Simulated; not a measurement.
# Single-point calculation, with input and output: Ge₂W

Ge₂W (I4/mmm, 3 atoms in the cell), computed with DFT PBEsol, spin-orbit coupling, plane waves, PAW.

The structure derives from an entry of the Crystallography Open Database. It belongs to a series of runs on one base structure; here: volume × 0.96, atoms carried along. Figures and captions count atoms from 1; the log counts them from 0 in places.

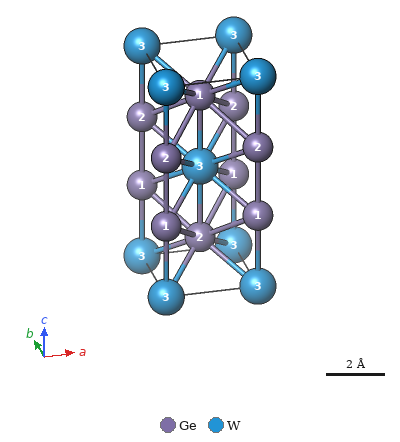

The input geometry (ball-and-stick view of the cell 2 times as large as that of the calculation, set on its symmetry axes, seen at an oblique angle; atoms are numbered from 1 in the order of the input). Near neighbours in the crystal (not all of them lie inside the picture): Ge has 5 Ge at 2.64 to 2.71 Å and 5 W at 2.66 to 2.74 Å; W has 10 Ge at 2.66 to 2.74 Å.

### The input
```yaml
crystal:
  lattice:
    - [-1.634949847, 1.634949847, 4.0535820133]
    - [1.634949847, -1.634949847, 4.0535820133]
    - [1.634949847, 1.634949847, -4.0535820133]
  atoms:
    - { symbol: Ge, position: [0.3373893493, 0.3373893493, 0.0] }
    - { symbol: Ge, position: [0.6626106507, 0.6626106507, 0.0] }
    - { symbol: W, position: [0.0, 0.0, 0.0] }
basis:
  ecutwfc: 420
  ecutrho_ratio: 4
kpoints:
  mp_grid: { grid: [8, 8, 8] }
hamiltonian:
  xc: pbesol
scf:
  occupations: { method: gaussian, width: 0.05 }
output:
  forces: true
  stress: true
  eigenvalues: true
  populations: true
  topological_invariants: true
magnetization:
  noncollinear: true
  spin_orbit: true
```

Run on 4 threads of AMD EPYC (Zen 3), 189 GiB of memory available, shared host.

Launched with:
```bash
dft run input.yaml --threads 4 --pin off --max-ram 9216MiB --backend cpu --events-out ev --progress --plain --runs-dir out
```

### Log
```
basis.fft_grid_basis auto: the FFT boxes are laid along the combinations [[1, 0, 1], [0, 1, 1], [0, 0, 1]] of the cell's own vectors, 3.270, 3.270 and 4.667 Å long. The dense box has 24×24×32 points. Along the cell's own vectors, as sized, it would have 32×32×32, 1.78 times as many. Of the 16 symmetry operations that the crystal satisfies within crystal.symmetry.tolerance (time reversal apart; of a slab, those that keep its plane) the dense box along the cell's own vectors carries 16, and the one as laid loses 12 of those. basis.fft_grid_basis: typed keeps the cell's own vectors: state it where this run's energies or levels are differenced outside the engine with another run's, or held beside a run that keeps those vectors.
band count auto-derived: 64 (N_el = 42.0; filled up to band 42; 52 without output.topological_invariants, output.pair_interaction, output.eigenstates.de_dk, output.active_space.bands or, under a hybrid functional, output.transmission)
Engine: dft, x86_64-unknown-linux-gnu
Pseudopotentials: kind: paw_fr
Pseudopotential: Ge, paw_fr, valence charge 14, recommended cutoff 420 eV (normal), Ge.paw#standard-fr
Pseudopotential: W, paw_fr, valence charge 14, recommended cutoff 420 eV (normal), W.paw#standard-fr
Functional definition: PBEsol
  exchange = pbesol_x
  correlation = pbesol_c
non-collinear run that drives no moment, with spin-orbit: no starting moment large enough to seed its density (crystal.atoms[].spin), no starting occupations that ask for one, no magnetisation constraint and no magnetic field, so the semilocal B_xc is pinned to zero
Crystal: 3 atoms, lattice volume = 43.342 Å³
Basis set: ecut = 420 eV, 849 PW (Γ), FFT grids on a1+a3, a2+a3, a3, exchange–correlation on 48×48×64 points (8 copies of the dense FFT grid, shifted against one another)
Bands: 64, of which v1, the nominal top of the filled ones, is band 42 counted from 1 (41 counted from 0)
Symmetry: 16 space group operations + 16 with time reversal
Magnetic group: BNS 139.532 (UNI 1192), of the structure as read, at distance tolerance 3.5e-5 Å
k-points: 59 of 512
Projection manifold: j_resolved (fully-relativistic pseudo-atomic orbitals)
Non-local potential: Ge, projectors of the file, l = 0: 2, l = 1: 4, l = 2: 6, l = 3: 2
Non-local potential: W, projectors of the file, l = 0: 3, l = 1: 4, l = 2: 4, l = 3: 2
PAW form: soft (Blöchl's): semilocal exchange-correlation on the pseudo side does not see the compensation charge
PAW frozen core: Ge, regenerated for the run's functional, and the local potential with it (the file was generated under x = pbe(κ = 0.804, μ = 0.2195149727645171), c = pbe(β = 0.06672455060314922))
PAW frozen core: W, regenerated for the run's functional, and the local potential with it (the file was generated under x = pbe(κ = 0.804, μ = 0.2195149727645171), c = pbe(β = 0.06672455060314922))
PAW one-centre angular grid: Ge, 590 points (default); XC on 64 Gauss nodes
PAW one-centre angular grid: W, 590 points (default); XC on 64 Gauss nodes
Initial density: superposition of atomic densities (chi_scale 0.1, normalization cell, long waves kept (reshape's long-wave potential 0.00 eV rms))
Initial wavefunctions: pseudopotential atomic-orbital guess
Functional: x = pbesol(κ = 0.804, μ = 0.12345679012345678), c = pbesol(β = 0.046)
SCF iter   1: F=—  HF=-18788.208520 eV  |F-HF|=—  |Δ(HF+E_count)|=         —  Δρ=4.97e-2  dr2=1.12e0  dr2_m=0.00e0 (ungated)  ethr=3.10e-3  |M|=0.00e0 ∫|m|=0.00e0 μB  |m|>n=0.0e0 m-floor=0.0e0 τ_xc=0.0e0  β_m=0.30  ⟨swp⟩=5.3  Hψ=8451  notcnv=0  defer=398
preconditioner: auto → Kerker (q_TF=auto, 2.714 Å⁻¹)  [metal: Δε(μ)=0.047 eV  Ē_g=24.131 eV  σ=0.050 eV  W_gap=0.46  n_scr=10 (ndim 8)  ℏωp=32.9 eV  f_vac=0.000  D(μ)=1.71/eV (n_scr^D=10)]
spin=Noncollinear: Kerker preconditioning applied to the charge; magnetization (m_x, m_y, m_z) channels mix plain (no charge-response kernel on spin).
SCF iter   2: F=—  HF=-18788.037937 eV  |F-HF|=—  |Δ(HF+E_count)|=   1.71e-1  Δρ=3.52e-2  dr2=4.66e-1  dr2_m=0.00e0 (ungated)  ethr=2.67e-3  |M|=0.00e0 ∫|m|=0.00e0 μB  |m|>n=0.0e0 m-floor=0.0e0 τ_xc=0.0e0  β_m=0.60  ⟨swp⟩=2.0  Hψ=2353  notcnv=0  defer=798
preconditioner: auto → none  [insulator: Δε(μ)=0.085 eV  Ē_g=24.092 eV  σ=0.050 eV  W_gap=0.70  n_scr=10 (ndim 8)  ℏωp=32.9 eV  f_vac=0.000  D(μ)=0.81/eV (n_scr^D=2)  ε∞_Penn≈2.9]
SCF iter   3: F=—  HF=-18787.943282 eV  |F-HF|=—  |Δ(HF+E_count)|=   9.47e-2  Δρ=8.33e-3  dr2=5.33e-2  dr2_m=0.00e0 (ungated)  ethr=1.11e-3  |M|=0.00e0 ∫|m|=0.00e0 μB  |m|>n=0.0e0 m-floor=0.0e0 τ_xc=0.0e0  β_m=0.53  ⟨swp⟩=2.0  Hψ=2744  notcnv=0  defer=896
SCF iter   4: F=—  HF=-18787.933689 eV  |F-HF|=—  |Δ(HF+E_count)|=   9.59e-3  Δρ=2.30e-3  dr2=2.77e-3  dr2_m=0.00e0 (ungated)  ethr=1.27e-4  |M|=0.00e0 ∫|m|=0.00e0 μB  |m|>n=0.0e0 m-floor=0.0e0 τ_xc=0.0e0  β_m=0.57  ⟨swp⟩=2.0  Hψ=2017  notcnv=0  defer=912
SCF iter   5: F=—  HF=-18787.933565 eV  |F-HF|=—  |Δ(HF+E_count)|=   1.24e-4  Δρ=4.08e-4  dr2=2.29e-5  dr2_m=0.00e0 (ungated)  ethr=6.59e-6  |M|=0.00e0 ∫|m|=0.00e0 μB  |m|>n=0.0e0 m-floor=0.0e0 τ_xc=0.0e0  β_m=0.64  ⟨swp⟩=1.8  Hψ=2591  notcnv=0  defer=912
SCF iter   6: F=—  HF=-18787.933600 eV  |F-HF|=—  |Δ(HF+E_count)|=   3.55e-5  Δρ=8.78e-5  dr2=2.52e-6  dr2_m=0.00e0 (ungated)  ethr=5.44e-8  |M|=0.00e0 ∫|m|=0.00e0 μB  |m|>n=0.0e0 m-floor=0.0e0 τ_xc=0.0e0  β_m=0.61  ⟨swp⟩=2.3  Hψ=2921  notcnv=0  defer=912
SCF iter   7: F=—  HF=-18787.933601 eV  |F-HF|=—  |Δ(HF+E_count)|=   5.85e-7  Δρ=2.23e-5  dr2=7.41e-8  dr2_m=0.00e0 (ungated)  ethr=2.38e-10  |M|=0.00e0 ∫|m|=0.00e0 μB  |m|>n=0.0e0 m-floor=0.0e0 τ_xc=0.0e0  β_m=0.64  ⟨swp⟩=9.4  Hψ=10391  notcnv=0
SCF iter   8: F=-18787.933601 eV  HF=-18787.933601 eV  |F-HF|=4.37e-11  |Δ(HF+E_count)|=   6.14e-8  Δρ=3.37e-6  dr2=1.74e-9  dr2_m=0.00e0 (ungated)  ethr=1.76e-10  |M|=0.00e0 ∫|m|=0.00e0 μB  |m|>n=0.0e0 m-floor=0.0e0 τ_xc=0.0e0  ⟨swp⟩=3.0  Hψ=4552  notcnv=0
Converged-ψ floor refinement (derivative, response, wavefunction or occupation consumer): ⟨swp⟩=6.7  Hψ=14205  notcnv=0
SCF 1 converged in 8 iterations: F = -18787.933601 eV  dr2 = 1.74e-9
  greatest PAW one-centre occupation: 1.000 electrons in one spin orbital (limit 2), on the W atom at site 2 (counted from 0), in its partial waves of l = 0
NSCF: frozen V_eff on 144 k-points
SCF converged after 8 iterations
Magnetization: |M| = 0.0000 μB,  M = (+0.0000, +0.0000, +0.0000) μB
Absolute magnetization: 0.0000 μB (∫|m|)
  site 0: m = (+0.0000, +0.0000, +0.0000) μB, |m| = 0.0000 μB  (R = 1.09 Å)
  site 1: m = (+0.0000, +0.0000, +0.0000) μB, |m| = 0.0000 μB  (R = 1.09 Å)
  site 2: m = (+0.0000, +0.0000, +0.0000) μB, |m| = 0.0000 μB  (R = 1.10 Å)
Free energy (F): -18787.933601 eV
Harris-Foulkes:  -18787.933601 eV  (|F-HF|=4.37e-11)
Internal energy: -18787.932486 eV  (E = F + TS)
E sigma→0 (E₀):  -18787.933043 eV
Entropy (-TS):   -0.001115 eV (-0.372 meV/atom)
Fermi energy:    18.592102 eV
--- Per-component energies (eV) ---
  E_band       = -168.568165
  E_kinetic    = 682.480748
  E_local      = -4368.881848  (includes V_loc(G=0)·N_el)
  E_nonlocal   = 842.105128
  E_hartree    = 1902.893995
  E_xc         = -419.266330
  E_vxc        = -373.885695  (∫ρ·V_xc dr)
  E_paw        = -12417.266600  (= ΣΔE_a)
  E_vpaw       = -756.176658  (= ΣTr[D̂ρ^β])
  E_aug_tail   = 0.000620  (compensation charges beyond the density's cutoff)
  E_ewald      = -5012.067103
  E_core_change = 2.068904  (= ΣΔE_core)
  E_smearing   = -0.001115  (= −TS)
  E_closure    = 0.000000  (closes the sum)
  Σ components = -18787.933601   (vs F -18787.933601, Δ=0.00e0)
--- Forces (eV/Å), atoms counted from 1 ---
  atom   1  Ge     0.00000000     0.00000000    -0.08507886
  atom   2  Ge    -0.00000000    -0.00000000     0.08507886
  atom   3  W     -0.00000000     0.00000000    -0.00000000
  max |Σ_I F_I| component: 2.78e-17 eV/Å
--- Stress (GPa, compression-positive) ---
        6.886325       0.000000       0.000000
        0.000000       6.886325       0.000000
       -0.000000      -0.000000       6.031072
  P = ⅓ Tr σ = 6.6012 GPa (66.012 kbar)
--- Band table (eV; the first three rows and the last of 59) ---
  k-point 0: bands = ["-55.1705", "-55.1705", "-26.6612", "-26.6612", "-16.9165", "-16.9165", "-16.8652", "-16.8652", "-6.5809", "-6.5809", "-6.5744", "-6.5744", "-6.5482", "-6.5482", "-6.5262", "-6.5262", "-6.0118", "-6.0118", "-6.0048", "-6.0048", "-5.9832", "-5.9832", "-5.9645", "-5.9645", "-5.9561", "-5.9561", "-5.9137", "-5.9137", "4.0565", "4.0565", "11.8668", "11.8668", "13.5818", "13.5818", "15.4365", "15.4365", "15.7865", "15.7865", "16.0435", "16.0435", "19.3263", "19.3263", "20.9062", "20.9062", "21.9005", "21.9005", "22.2883", "22.2883", "22.6571", "22.6571", "23.3162", "23.3162", "24.0722", "24.0722", "24.3990", "24.3990", "26.1845", "26.1845", "33.2534", "33.2534", "33.8123", "33.8123", "33.8385", "33.8385"]
  k-point 1: bands = ["-55.1687", "-55.1687", "-26.6686", "-26.6686", "-16.9222", "-16.9222", "-16.8971", "-16.8971", "-6.5807", "-6.5807", "-6.5703", "-6.5703", "-6.5495", "-6.5495", "-6.5289", "-6.5289", "-6.0163", "-6.0163", "-6.0070", "-6.0070", "-5.9748", "-5.9748", "-5.9694", "-5.9694", "-5.9406", "-5.9406", "-5.9203", "-5.9203", "4.5461", "4.5461", "12.3029", "12.3029", "12.8876", "12.8876", "14.9808", "14.9808", "15.5574", "15.5574", "16.8241", "16.8241", "17.4558", "17.4558", "20.2737", "20.2737", "21.9054", "21.9054", "22.2222", "22.2222", "22.5096", "22.5096", "23.1624", "23.1624", "25.5187", "25.5187", "26.0861", "26.0861", "28.4707", "28.4707", "29.5819", "29.5819", "32.2379", "32.2379", "33.7202", "33.7202"]
  k-point 2: bands = ["-55.1645", "-55.1645", "-26.6861", "-26.6861", "-16.9712", "-16.9712", "-16.9356", "-16.9356", "-6.5805", "-6.5805", "-6.5695", "-6.5695", "-6.5531", "-6.5531", "-6.5248", "-6.5248", "-6.0200", "-6.0200", "-6.0007", "-6.0007", "-5.9822", "-5.9822", "-5.9600", "-5.9600", "-5.9340", "-5.9340", "-5.9123", "-5.9123", "5.9073", "5.9073", "12.2179", "12.2179", "12.8043", "12.8043", "13.4393", "13.4393", "15.5145", "15.5145", "15.9497", "15.9497", "16.7220", "16.7220", "20.9688", "20.9688", "22.0474", "22.0474", "22.1700", "22.1700", "22.5229", "22.5229", "22.9805", "22.9805", "24.1219", "24.1219", "26.2282", "26.2282", "30.0886", "30.0886", "31.9887", "31.9887", "32.3431", "32.3431", "32.9326", "32.9326"]
  k-point 58: bands = ["-55.1704", "-55.1704", "-26.6624", "-26.6624", "-16.9270", "-16.9270", "-16.8652", "-16.8652", "-6.5824", "-6.5824", "-6.5758", "-6.5758", "-6.5655", "-6.5655", "-6.5508", "-6.5508", "-6.0360", "-6.0360", "-6.0063", "-6.0063", "-5.9805", "-5.9805", "-5.9641", "-5.9641", "-5.9309", "-5.9309", "-5.8939", "-5.8939", "6.1371", "6.1371", "7.1041", "7.1041", "15.2082", "15.2082", "16.5399", "16.5399", "17.6082", "17.6082", "17.9697", "17.9697", "18.0524", "18.0524", "18.1908", "18.1908", "19.3994", "19.3994", "21.6095", "21.6095", "22.6433", "22.6433", "25.9215", "25.9215", "27.1601", "27.1601", "28.0174", "28.0174", "28.4038", "28.4038", "28.9103", "28.9103", "29.1841", "29.1841", "29.4940", "29.4940"]
--- Löwdin populations: 3 sites ---
  site symbol       q [e]
     0     Ge     14.0284
     1     Ge     14.0284
     2      W     13.8056
  spilling = 0.003275 (of n_electrons = 42.000000)
--- Topological invariants of the lowest 42 bands, as many as the electrons (of this functional, at the state reached) ---
  no Z2 indices: the filled and the empty bands are not found separated everywhere
  by the parities at the time-reversal-invariant momenta: Z2 = 0;(000), z4 = 2, if the filled and the empty bands are apart between them
  bands 42 and 43 are not found separated in these cells of the mesh, within one of each symmetry-equivalent set of those that the search began with, neighbours on one line: 2
    smallest gap kept 1.16e-4 eV, known to 2.9e-4 eV, at k = (0.1925, 0.1925, 0.8075) in reciprocal vectors, cells: 2
  where that gap is no wider than the gaps at the run's k-points are known to, converge the SCF further (scf.convergence.dr2_threshold)
  smallest direct gap kept (no minimum is searched for): 1.16e-4 eV, known to 2.9e-4 eV, at k = (0.1925, 0.1925, 0.8075) in reciprocal vectors
  plane       ν
  k1 = 0      0
  k1 = 1/2    0
  k2 = 0      0
  k2 = 1/2    0
  k3 = 0      0
  k3 = 1/2    0
```

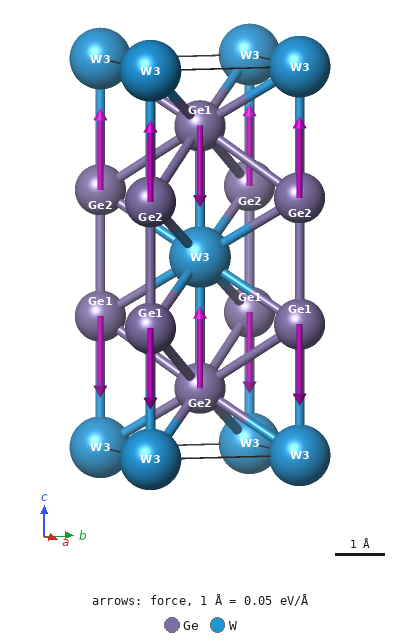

Forces on the atoms as pink arrows (ball-and-stick view of the cell 2 times as large as that of the calculation, set on its symmetry axes, seen at an oblique angle; atoms are numbered from 1 in the order of the input). The largest act on Ge1, Ge2 (0.09 eV/Å). The geometry is not a stationary point of this energy.

### Key numbers

| quantity | value |
| --- | --- |
| outcome | converged |
| space group (tolerance 0.01 Å) | I4/mmm (139) |
| electrons treated | 42 |
| free energy | −18787.9336 eV |
| Fermi energy | 18.592 eV |
| gap on the k-point mesh | none (metallic) |
| net moment of the cell | 0.00 μB |
| integrated absolute moment | 0.00 μB |
| pressure | 6.60 GPa |
| largest force (length of the vector) | 0.085 eV/Å |
| wall time | 8.3 min (CPU time 28 min) |
| peak memory | 1.5 GiB |

### Remarks

The cell is under a pressure of 6.6 GPa at this level, so it is not at its equilibrium volume.
